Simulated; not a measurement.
# CHBS (triplet): correlated methods under varied settings at distance C2–H4 = 2.003 Å

Aim: run CHBS (triplet) at one geometry under a spread of methods and options, and see what each costs and gives.

Method: the settings change from run to run; program: unnamed code, Gaussian basis.

19 further runs of the same task are left out: 2 for a mislabelled method, 13 that didn't finish, 4 set aside as unsound or not needed.

## (1) What is computed

The geometry derives from a PBE0/def2-TZVP stationary point (not a proven minimum). One bond is set to the value named and the two fragments are kept rigid.

4 atoms, charge 0, spin multiplicity 3.

Atoms are counted from 1 here; the program's logs count them from 0.

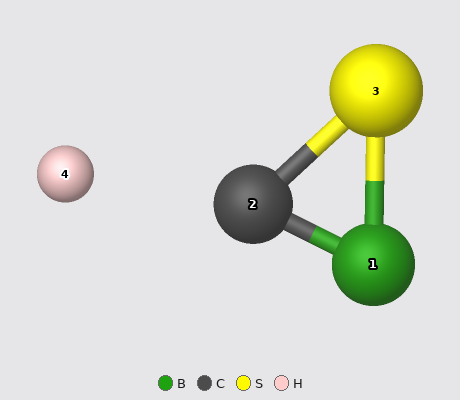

The geometry (boron green, carbon dark grey, sulfur yellow, hydrogen pink); atoms are numbered from 1 in the order of the file.

## (2) MRCISD+Q(relaxed)(4,6)/STO-3G

in.yaml reads:

```yaml
crystal:
  periodic: [false, false, false]
  atoms:
    - {symbol: B, position_ang: [0.000000, -0.955762, 0.798097]}
    - {symbol: C, position_ang: [0.000000, 0.441473, 1.019343]}
    - {symbol: S, position_ang: [0.000000, 0.086666, -0.711064]}
    - {symbol: H, position_ang: [0.000000, 2.233662, 1.913809]}
basis:
  gaussian: {orbitals: STO-3G}
magnetization: {spin_polarized: false, initial_magnetization: 2}
correlation: {method: fic_mrcisd_q_relaxed, electrons: outside_noble_gas, active_space: {window: {electrons: 4, orbitals: 6}}}
accuracy: high
```

Command:

```bash
$ dft run in.yaml --threads 1 --pin off --events-out ev --progress --plain --max-ram 2393MiB
```

Standard output:

```text
Functional definition: HF
  name "HF"
  cite "Fock, Z. Phys. 61, 126 (1930) doi:10.1007/BF01340294"
  parent pbe
  exchange = exact_x
  correlation = 0
365 factors; integrals over basis functions are off by at most 1.1e-8 eV
mean field evaluation 1: about -12381.9766 eV, gradient 1.6e1 eV
mean field evaluation 2: about -12382.0343 eV, gradient 1.6e1 eV
mean field evaluation 4: about -12384.8999 eV, gradient 3.8e0 eV
mean field evaluation 8: about -12385.1636 eV, gradient 2.3e-1 eV
mean field evaluation 16: about -12381.0517 eV, gradient 9.5e0 eV
mean field evaluation 32: about -12381.8088 eV, gradient 7.9e-5 eV
mean field evaluation 64: about -12385.1648 eV, gradient 9.9e-5 eV
mean field evaluation 96: about -12379.4477 eV, gradient 7.6e0 eV
mean field evaluation 128: about -12385.7971 eV, gradient 4.6e-2 eV
mean field evaluation 160: about -12384.8706 eV, gradient 3.8e0 eV
mean field -12385.79714585 eV, -455.1696497150 hartree, gradient 2.3e-8 eV, S^2 2.000000; 9 other end points of the search recorded, 0 dependent functions left out
reference -12385.79714585 eV, -455.1696497150 hartree; 15, 13 occupied and 5, 7 virtual orbitals, 365 factors
state -12387.81324415 eV, -455.2437399611 hartree
contracted CI cycle   1: correlation 0.00000000 eV, 0.0000000000 hartree, residual 1.19e1 eV
contracted CI cycle   2: correlation -3.12436675 eV, -0.1148183604 hartree, residual 2.82e0 eV
contracted CI cycle   3: correlation -3.37692820 eV, -0.1240998223 hartree, residual 1.17e0 eV
contracted CI cycle   4: correlation -3.41769301 eV, -0.1255979015 hartree, residual 5.83e-1 eV
contracted CI cycle   5: correlation -3.43026903 eV, -0.1260600619 hartree, residual 2.55e-1 eV
contracted CI cycle   6: correlation -3.43256751 eV, -0.1261445291 hartree, residual 1.23e-1 eV
contracted CI cycle   7: correlation -3.43311017 eV, -0.1261644716 hartree, residual 5.18e-2 eV
contracted CI cycle   8: correlation -3.43320605 eV, -0.1261679952 hartree, residual 2.57e-2 eV
contracted CI cycle   9: correlation -3.43322948 eV, -0.1261688561 hartree, residual 1.27e-2 eV
contracted CI cycle  10: correlation -3.43323520 eV, -0.1261690666 hartree, residual 5.63e-3 eV
contracted CI cycle  11: correlation -3.43323636 eV, -0.1261691092 hartree, residual 2.15e-3 eV
contracted CI cycle  12: correlation -3.43323650 eV, -0.1261691141 hartree, residual 8.62e-4 eV
contracted CI cycle  13: correlation -3.43323652 eV, -0.1261691148 hartree, residual 3.90e-4 eV
contracted CI cycle  14: correlation -3.43323652 eV, -0.1261691150 hartree, residual 1.43e-4 eV
contracted CI cycle  15: correlation -3.43323652 eV, -0.1261691150 hartree, residual 5.81e-5 eV
contracted CI cycle  16: correlation -3.43323652 eV, -0.1261691150 hartree, residual 2.30e-5 eV
contracted CI cycle  17: correlation -3.43323652 eV, -0.1261691150 hartree, residual 1.09e-5 eV
contracted CI cycle  18: correlation -3.43323652 eV, -0.1261691150 hartree, residual 4.47e-6 eV
contracted CI cycle  19: correlation -3.43323652 eV, -0.1261691150 hartree, residual 1.77e-6 eV
state -12387.81324415 eV, -455.2437399611 hartree; corrected -12391.65483293 eV, -455.3849157450 hartree
Total energy: -12391.65483293 eV, -455.3849157450 hartree
```

Run time: 1.9 s. Hardware: 1 thread of Arm Neoverse V1, shared host.

From the report: 112 determinants; active occupations 1.66, 1.00, 1.00, 0.34, 0.00, 0.00.

## (3) CASCI(4,3)/6-31G

in.yaml reads:

```yaml
crystal:
  periodic: [false, false, false]
  atoms:
    - {symbol: B, position_ang: [0.000000, -0.955762, 0.798097]}
    - {symbol: C, position_ang: [0.000000, 0.441473, 1.019343]}
    - {symbol: S, position_ang: [0.000000, 0.086666, -0.711064]}
    - {symbol: H, position_ang: [0.000000, 2.233662, 1.913809]}
basis:
  gaussian: {orbitals: 6-31G}
magnetization: {spin_polarized: false, initial_magnetization: 2}
correlation: {active_space: {window: {electrons: 4, orbitals: 3}, fixed_orbitals: true, states: [{multiplicity: 3, weights: [0.5, 1]}], root: 0}}
scf: {lower_state_search: off}
output: {forces: true}
```

Launched as before.

Standard output:

```text
Functional definition: HF
  name "HF"
  cite "Fock, Z. Phys. 61, 126 (1930) doi:10.1007/BF01340294"
  parent pbe
  exchange = exact_x
  correlation = 0
these checks for a lower state are left out or cut short: starts, cluster_reference, orbital_swaps, neighbouring_geometries, increment
744 factors; integrals over basis functions are off by at most 1.8e-7 eV
mean field evaluation 1: about -12522.7964 eV, gradient 1.2e1 eV
mean field evaluation 2: about -12522.8037 eV, gradient 1.2e1 eV
mean field evaluation 4: about -12524.5605 eV, gradient 3.1e0 eV
mean field evaluation 8: about -12524.6656 eV, gradient 2.3e-1 eV
mean field -12524.66817679 eV, -460.2730659720 hartree, gradient 2.4e-6 eV, S^2 2.000000; 0 other end points of the search recorded, 0 dependent functions left out
reference -12524.66817679 eV, -460.2730659720 hartree; 15, 13 occupied and 18, 20 virtual orbitals, 744 factors
state -12524.66817679 eV, -460.2730659720 hartree
state -12520.44043642 eV, -460.1176993791 hartree
the calculation of the forces begins
mean field evaluation 16: about -12524.6596 eV, gradient 5.3e-2 eV
Total energy: -12524.66817679 eV, -460.2730659720 hartree
Atom 0 at     0.000000    -0.955762     0.798097 Å, force    -0.000000    -1.876831     1.565299 eV/Å
Atom 1 at     0.000000     0.441473     1.019343 Å, force     0.000000     5.585356     3.528745 eV/Å
Atom 2 at     0.000000     0.086666    -0.711064 Å, force     0.000000     0.755368    -2.995780 eV/Å
Atom 3 at     0.000000     2.233662     1.913809 Å, force    -0.000000    -4.463893    -2.098264 eV/Å
Dipole moment:     0.000000     0.047383     0.232419 e Å
Checks for a lower state left out: starts, cluster_reference, orbital_swaps, neighbouring_geometries, increment
```

It took 0.93 s on 1 thread of Arm Neoverse V1, shared host.

From the report: 4 determinants; active occupations (of the averaged states) 1.67, 1.33, 1.00. With so small a space the active step adds no correlation: the energy is the mean field's.

## (4) HF/cc-pVDZ

in.yaml reads:

```yaml
crystal:
  periodic: [false, false, false]
  atoms:
    - {symbol: B, position_ang: [0.000000, -0.955762, 0.798097]}
    - {symbol: C, position_ang: [0.000000, 0.441473, 1.019343]}
    - {symbol: S, position_ang: [0.000000, 0.086666, -0.711064]}
    - {symbol: H, position_ang: [0.000000, 2.233662, 1.913809]}
basis:
  gaussian: {orbitals: cc-pVDZ}
magnetization: {spin_polarized: true, initial_magnetization: 2}
hamiltonian: {xc: hf}
output: {forces: true, orbitals: {seedname: orbitals}}
```

Launched as before.

Standard output:

```text
Functional definition: HF
  name "HF"
  cite "Fock, Z. Phys. 61, 126 (1930) doi:10.1007/BF01340294"
  parent pbe
  exchange = exact_x
  correlation = 0
500 factors; integrals over basis functions are off by at most 1.4e-3 eV
mean field evaluation 1: about -12525.8627 eV, gradient 1.1e1 eV
mean field evaluation 2: about -12525.8685 eV, gradient 1.1e1 eV
mean field evaluation 4: about -12527.5796 eV, gradient 3.6e0 eV
mean field evaluation 8: about -12527.7196 eV, gradient 9.4e-1 eV
mean field evaluation 16: about -12528.8792 eV, gradient 3.7e-4 eV
mean field evaluation 32: about -12528.8792 eV, gradient 1.7e-5 eV
mean field evaluation 64: about -12527.8719 eV, gradient 3.9e-1 eV
mean field evaluation 96: about -12523.1665 eV, gradient 9.9e0 eV
mean field evaluation 128: about -12527.7219 eV, gradient 5.1e-4 eV
mean field -12528.87920347 eV, -460.4278183484 hartree, gradient 1.7e-5 eV, S^2 2.763379; 8 other end points of the search recorded, 0 dependent functions left out
the calculation of the forces begins
reference -12528.87920347 eV, -460.4278183484 hartree; 15, 13 occupied and 36, 38 virtual orbitals, 500 factors
Total energy: -12528.87920347 eV, -460.4278183484 hartree
Atom 0 at     0.000000    -0.955762     0.798097 Å, force    -0.000000    -1.366334     0.294873 eV/Å
Atom 1 at     0.000000     0.441473     1.019343 Å, force     0.000000     2.235416     0.582776 eV/Å
Atom 2 at     0.000000     0.086666    -0.711064 Å, force    -0.000000     0.316882    -0.315825 eV/Å
Atom 3 at     0.000000     2.233662     1.913809 Å, force     0.000000    -1.185964    -0.561823 eV/Å
Dipole moment:    -0.000000    -0.011974     0.067663 e Å
```

It took 2.1 s on 1 thread of Arm Neoverse V1, shared host.

From the report: ⟨S²⟩ of the determinant 2.763 (pure triplet: 2.00). The determinant is far from a pure spin state, so its energy mixes those of several spin states (harmless only where they are near-degenerate, as at dissociation).

## (5) CCSD/cc-pVDZ

Changes to in.yaml since step 4:

```diff
@@ -9,4 +9,5 @@
   gaussian: {orbitals: cc-pVDZ}
-magnetization: {spin_polarized: true, initial_magnetization: 2}
-hamiltonian: {xc: hf}
-output: {forces: true, orbitals: {seedname: orbitals}}
+magnetization: {spin_polarized: false, initial_magnetization: 2}
+hamiltonian: {xc: {name: PBE0}}
+correlation: {method: ccsd, electrons: valence}
+output: {forces: true}
```

Launched as before.

Standard output:

```text
Functional definition: PBE0
  name "PBE0"
  cite "Adamo & Barone, J. Chem. Phys. 110, 6158 (1999) doi:10.1063/1.478522"
  cite "Perdew, Burke & Ernzerhof, Phys. Rev. Lett. 77, 3865 (1996) doi:10.1103/PhysRevLett.77.3865"
  parent pbe
  parameter a = 0.25
  parameter kappa = 0.804
  parameter beta = 0.06672455060314922
  exchange = (1 - a)*pbe_x(kappa = kappa, mu = beta*pi^2/3) + a*exact_x
  correlation = pbe_c(beta = beta)
500 factors; integrals over basis functions are off by at most 1.4e-3 eV
mean field evaluation 1: about -12546.3342 eV, gradient 3.7e1 eV
mean field evaluation 2: about -12546.5171 eV, gradient 3.7e1 eV
mean field evaluation 4: about -12551.1283 eV, gradient 8.3e0 eV
mean field evaluation 8: about -12551.3865 eV, gradient 7.0e-1 eV
mean field evaluation 16: about -12551.3892 eV, gradient 1.2e-3 eV
mean field evaluation 32: about -12543.4043 eV, gradient 4.1e1 eV
mean field -12551.38918233 eV, -461.2550448133 hartree, gradient 6.3e-6 eV, S^2 2.000000; 4 other end points of the search recorded, 0 dependent functions left out
mean field evaluation 64: about -12527.8227 eV, gradient 1.8e0 eV
unrestricted determinant -12528.87920347 eV, -460.4278183482 hartree, S^2 2.7634
7 core orbitals not correlated: weight in the atoms' cores, before any rotation towards them, 1.000 or more for the frozen orbitals, at most 0.000 for the correlated occupied ones
reference -12527.18558719 eV, -460.3655790978 hartree; 8, 6 occupied and 36, 38 virtual orbitals, 500 factors
second order -9.64274477 eV of doubles, -0.34999309 eV of singles
cycle   1  -9.72838202 eV  change    2.6e-1 eV  update   1.2e-1
cycle   2  -10.15719918 eV  change   -4.3e-1 eV  update   5.4e-2
cycle   3  -10.33758157 eV  change   -1.8e-1 eV  update   2.9e-2
cycle   4  -10.35405072 eV  change   -1.6e-2 eV  update   1.4e-2
cycle   5  -10.35785257 eV  change   -3.8e-3 eV  update   8.5e-3
cycle   6  -10.36575534 eV  change   -7.9e-3 eV  update   5.5e-3
cycle   7  -10.36657909 eV  change   -8.2e-4 eV  update   3.0e-3
cycle   8  -10.36783797 eV  change   -1.3e-3 eV  update   1.5e-3
cycle   9  -10.36779622 eV  change    4.2e-5 eV  update   7.9e-4
cycle  10  -10.36748769 eV  change    3.1e-4 eV  update   3.7e-4
cycle  11  -10.36772822 eV  change   -2.4e-4 eV  update   2.0e-4
cycle  12  -10.36763569 eV  change    9.3e-5 eV  update   1.1e-4
cycle  13  -10.36774194 eV  change   -1.1e-4 eV  update   5.3e-5
cycle  14  -10.36774339 eV  change   -1.5e-6 eV  update   2.4e-5
cycle  15  -10.36773890 eV  change    4.5e-6 eV  update   1.4e-5
cycle  16  -10.36773199 eV  change    6.9e-6 eV  update   8.3e-6
cycle  17  -10.36773128 eV  change    7.1e-7 eV  update   4.9e-6
cycle  18  -10.36772766 eV  change    3.6e-6 eV  update   3.1e-6
cycle  19  -10.36772918 eV  change   -1.5e-6 eV  update   1.7e-6
cycle  20  -10.36772899 eV  change    1.9e-7 eV  update   8.6e-7
cycle  21  -10.36772894 eV  change    4.9e-8 eV  update   4.3e-7
cycle  22  -10.36772909 eV  change   -1.5e-7 eV  update   2.5e-7
WARN: the results are in doubt because among natural orbitals full CI differs from the method by -0.111 eV
the calculation of the forces begins
Total energy: -12537.55331628 eV, -460.7465861145 hartree
Atom 0 at     0.000000    -0.955762     0.798097 Å, force    -0.000000    -1.774012     0.827907 eV/Å
Atom 1 at     0.000000     0.441473     1.019343 Å, force    -0.000000     4.046185     1.723541 eV/Å
Atom 2 at     0.000000     0.086666    -0.711064 Å, force    -0.000000     0.660039    -1.097838 eV/Å
Atom 3 at     0.000000     2.233662     1.913809 Å, force     0.000000    -2.932212    -1.453611 eV/Å
Dipole moment:    -0.000000     0.115139    -0.043942 e Å
In doubt: among natural orbitals full CI differs from the method by -0.111 eV
```

It took 11 s on 1 thread of Arm Neoverse V1, shared host.

From the report: correlation -10.3677 eV; T1 0.029; largest double amplitude 0.15. The orbitals are Kohn-Sham ones, so correlation energy and T1 don't compare with those on Hartree-Fock orbitals. The program marks this result as in doubt; its last lines say why.

(Continued in part 2 of 2.)
